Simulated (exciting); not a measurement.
Two BSE runs for the S K edge of SiS2, space group I-42d. Run A: exciting, all-electron LAPW+lo, LDA, exchange and screened direct term (singlet BSE), 3×3×3 shifted k points, 43 conduction bands, |G+q| up to 3 bohr⁻¹, full RPA screening with nempty = 77, Lorentzian half width 0.45 eV. Run B differs in one setting: k mesh, kernel cutoff, basis, band set, screening or width.

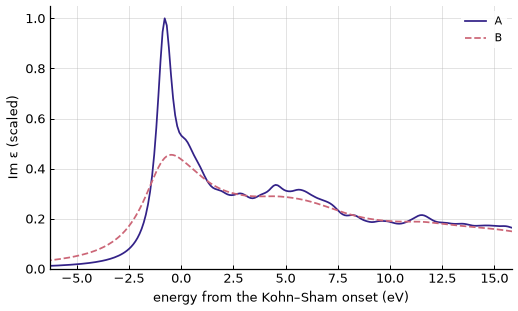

Energy from the Kohn–Sham onset, core level to the lowest empty state found on the meshes used; one zero for both, scaled to A's maximum.

Q: Which is the likeliest?

The half width (eV) from 0.45 to 1.35. Against run A the r.m.s. difference is 31 %. The highest maximum lies at -0.5 eV (0.46), against -0.8 eV (1.00). Only the width of each line changes; the area stays. A table step wider than the lines misses their tops. Other settings could leave a like mark; this is the change that was made.

Measured cost of this study's runs, whether or not they are used above (exciting, LDA, LAPW, SiS2, 6 atoms), on shared hosts:

| run | k-mesh | empty bands | hardware | runs | wall time |
| --- | --- | --- | --- | --- | --- |
| SCF | 3×3×4 | – | 2 MPI ranks of Arm Neoverse V1 | 2 | 5.3 to 6.3 min each |
| core-level BSE | 3×3×3 | 43 | 2 MPI ranks of Arm Neoverse V1 | 1 | 33 min |
| core-level BSE, from stored matrix elements | 3×3×3 | 43 | 2 threads of Arm Neoverse V1 | 1 | 14 s |

Each time is that of one step. Some steps read the files of earlier runs, which need not all be listed here.

[Hosts, paths, dates, database ids (printed as entryN), source tags and the programs' standing remarks are cut or masked in the printed files.]
